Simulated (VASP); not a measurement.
# Electronic density of states of ZnSe

Stilleite (ZnSe) in the cubic space group F4̄3m, with a = 5.693 Å. Calculated in VASP with the rev-vdW-DF2 functional (12 × 12 × 12 k-points). The cell was relaxed with rev-vdW-DF2. Zero is the top of the valence band.

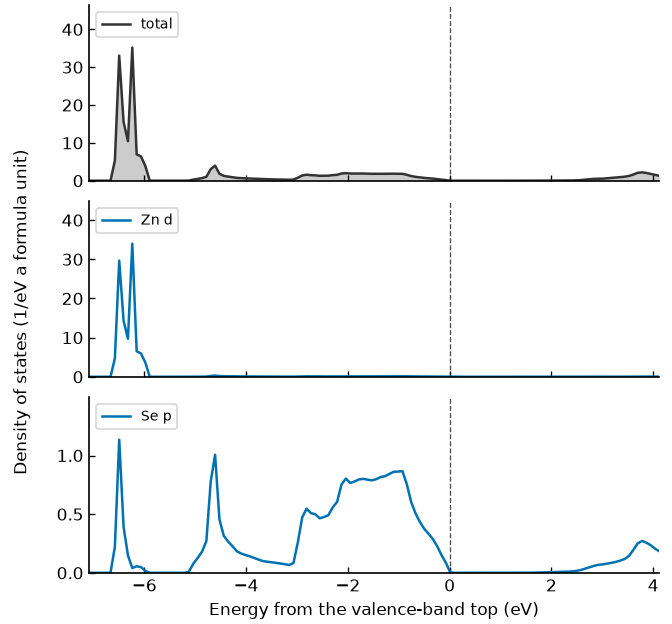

Between 0 and 1.11 eV the mesh has no states: that is the gap. The filled states reach without a break from zero down to about −5.0 eV and hold 6 electrons a formula unit; taken together they are mainly Se p (about 35 %). The next group, from −6.6 to −6.0 eV, holds 10 electrons: almost all Zn d. rev-vdW-DF2 puts such filled d levels too high, by one to three eV. The run's other 2 electrons a formula unit lie deeper. rev-vdW-DF2 as a rule gives too small a gap, so the measured one is probably larger. Just above the gap the states are so sparse that the curve seems empty up to about 2.7 eV. The curves by orbital and the shares of the total count only what lies inside spheres round the atoms; the rest lies between them. The run leaves out spin–orbit coupling, which splits some of these states by up to a few tenths of an eV.

Cost of the run (VASP, SCF and DOS, rev-vdW-DF2, ZnSe, 2 atoms, k-mesh 12×12×12, cutoff 400 eV): 52 s of wall time on 2 MPI ranks of AMD EPYC 7R43 (Zen 3), shared host.
